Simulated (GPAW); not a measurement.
Two runs on MoSe2 (P6_3/mmc).

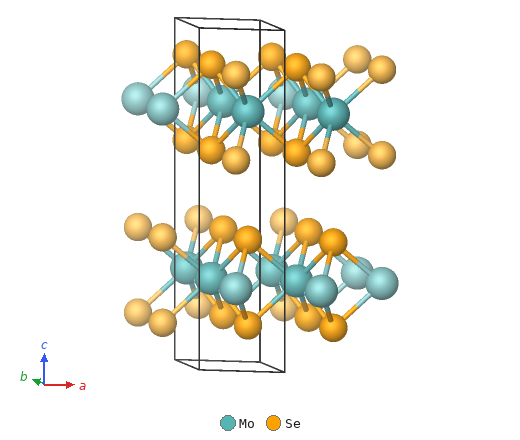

The structure (molybdenum teal, selenium orange). 2×2×1 cells are drawn. Some periodic images of atoms are drawn too.

The database entry behind the starting cell has ideal inner coordinates that were not refined, so it need not match the best structure at ambient conditions.

```xyz
6
Lattice="3.2880 0.0000 0.0000 -1.6440 2.8475 0.0000 0.0000 0.0000 12.9000" Properties=species:S:1:pos:R:3 pbc="T T T"
Mo    0.0000    1.8983    3.2250
Mo    1.6440    0.9492    9.6750
Se    0.0000    1.8983    8.0625
Se    1.6440    0.9492    1.6125
Se    0.0000    1.8983   11.2875
Se    1.6440    0.9492    4.8375
```

The cell and positions come from the Crystallography Open Database and are kept as given unless a step says otherwise.

The first (GPAW, G0W0 on PBE, PAW, 6×6×1 mesh, 274 bands, screening to 100 eV, Godby-Needs plasmon pole) moved the gap on the mesh from 0.87 eV to 1.45 eV.

What gap does the second give (GPAW, G0W0 with rALDA vertex on PBE, PAW, 6×6×1 mesh, 127 bands, screening to 60 eV, Godby-Needs plasmon pole)?

1.38 eV, that is −0.07 eV from the first. 

These stock PAW sets were not made for GW; the filled d or f shell of Se lies in the frozen core, which bears on start and correction.

In the G0W0 with rALDA vertex run levels were corrected at 2 k points alone, so a gap called «on the mesh» is the least over those, and an edge elsewhere would be missed.

Wall times in the study that this comes from, which may hold more runs than are used here (GPAW, PBE, MoSe2, 6 atoms, k-mesh 6×6×1, cutoff 450 eV), on shared hosts:

| run | bands | screening cutoff | frequencies | hardware | wall time |
| --- | --- | --- | --- | --- | --- |
| states at fixed density | 284 | – | – | 7 MPI ranks of AMD EPYC 7B13 (Zen 3) | 20 s |
| GW | 274 | 100 eV | plasmon pole | 8 MPI ranks of AMD EPYC 7B13 (Zen 3) | 12 min |
| GW | 127 | 60 eV | plasmon pole | 8 MPI ranks of AMD EPYC 7B13 (Zen 3) | 1.7 min |

Each time is that of one step. Some steps read the files of earlier runs, which need not all be listed here.

[Paths, hosts, dates, memory and timing lines, banners, echoed tables and standing remarks are left out of the program output.]

[Logs are printed without paths, hosts, clocks, repeated set-up lines and the standing remarks that a program may print on its own settings, such as how far it seeks lower states.]

[Runs of the session that timed out or met a known fault of the program may be left out.]

[Hosts, paths, dates, database ids (printed as entryN), source tags and the programs' standing remarks are cut or masked in the printed files.]
